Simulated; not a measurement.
## Electronic structure of SiO2 in real space

Input

```
crystal:
  lattice:
    - [5.0702286821, 0.0, 0.0]
    - [0.0, 5.0702286821, 0.0]
    - [0.0, 0.0, 7.0615325242]
  atoms:
    - { symbol: Si, position: [0.3054899007, 0.3054899007, 0.0] }
    - { symbol: Si, position: [0.1945100993, 0.8054899007, 0.25] }
    - { symbol: Si, position: [0.6945100993, 0.6945100993, 0.5] }
    - { symbol: Si, position: [0.8054899007, 0.1945100993, 0.75] }
    - { symbol: O, position: [0.2364503307, 0.1166506204, 0.1851607926] }
    - { symbol: O, position: [0.3833493796, 0.7364503307, 0.4351607926] }
    - { symbol: O, position: [0.7635496693, 0.8833493796, 0.6851607926] }
    - { symbol: O, position: [0.6166506204, 0.2635496693, 0.9351607926] }
    - { symbol: O, position: [0.7364503307, 0.3833493796, 0.5648392074] }
    - { symbol: O, position: [0.8833493796, 0.7635496693, 0.3148392074] }
    - { symbol: O, position: [0.2635496693, 0.6166506204, 0.0648392074] }
    - { symbol: O, position: [0.1166506204, 0.2364503307, 0.8148392074] }
kpoints:
  mp_grid: { grid: [6, 6, 5] }
scf:
  occupations: { method: fermi_dirac, width: 0.02 }
hamiltonian:
  xc: pbe
  pseudopotentials: { kind: paw, frozen_core: stored }
output:
  forces: true
  stress: true
  populations: true
  efg: { quadrupole_moments_barn: { O: -0.02558 } }
  write_density: true
  write_potential: true
  elf: true
  volumetric_format: npy
relax:
  f_tol: 0.02
  max_steps: 60
```

Command:

```sh
dft run input.yaml --threads 4 --pin off --max-ram 8192MiB --backend cpu --events-out ev --progress --plain --runs-dir out
```

Below, planes, directions and counts refer to the conventional cell (a = 5.07 Å, b = 5.07 Å, c = 7.06 Å, α = 90.00°, β = 90.00°, γ = 90.00°).

The fields are those of the relaxed geometry.

Space group P4₁2₁2.

Theory: DFT, PBE, plane-wave PAW, default files, scalar-relativistic, frozen cores.

The density is the valence pseudo-density of a PAW calculation; it isn't the true density close to the nuclei.

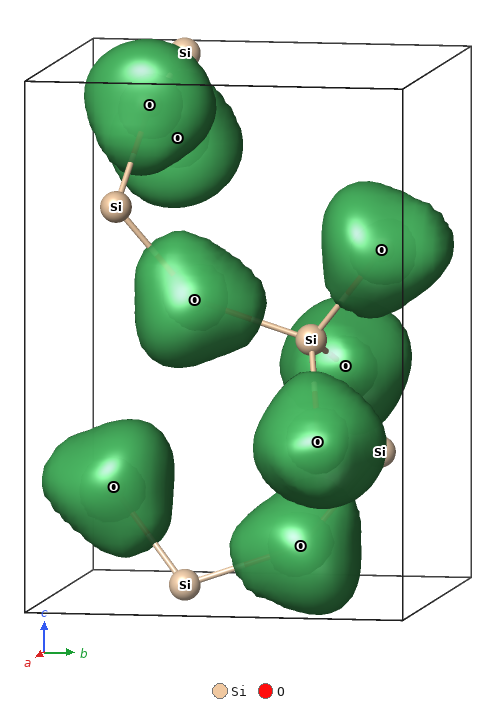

Figure 1. Isosurface of the electron localisation function at 0.75 (green), seen slightly off an axis. Only the valence region is drawn (cores and ρ < 0.01 e/Å³ removed). Sticks mark near contacts.

Question: Where are the electrons localised?

Answer: The surface consists of eight regions on O in which the atom's valence shell and bonds are merged, counted in one cell of 12 atoms. Regions shared between cells count once. Along the contacts the grid gives the following. Si–O (1.62 Å): the ELF peaks at about 0.85 between the atoms; a shared but strongly polarised pair.

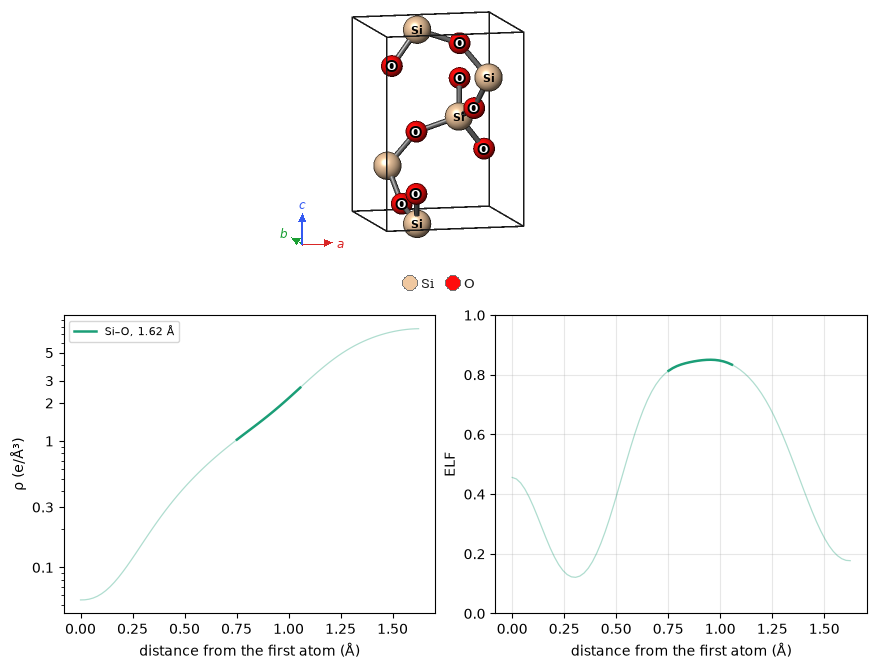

Figure 2. Valence pseudo-density and ELF along straight lines between neighbouring atoms. Thin, pale parts lie inside the atomic spheres. The structure is drawn too.

Question: What can be read from the curves?

Answer: Si–O (1.62 Å): the density is about 1.2 e/Å³ at the midpoint; the ELF peaks at about 0.85 between the atoms: a polar covalent bond.

Question: Metal or insulator at this level of theory?

Answer: It is gapped, with a Kohn–Sham gap of 5.5 eV on the k-point mesh (the band edges may lie off the mesh, which would make the gap smaller).

Cost: the run behind this (12 atoms in its input) took 13 s of wall time on 4 threads of Intel Xeon 6975P-C (Granite Rapids), with a peak memory of 0.69 GiB. The host was shared, so the time is rough. The program was a development build.
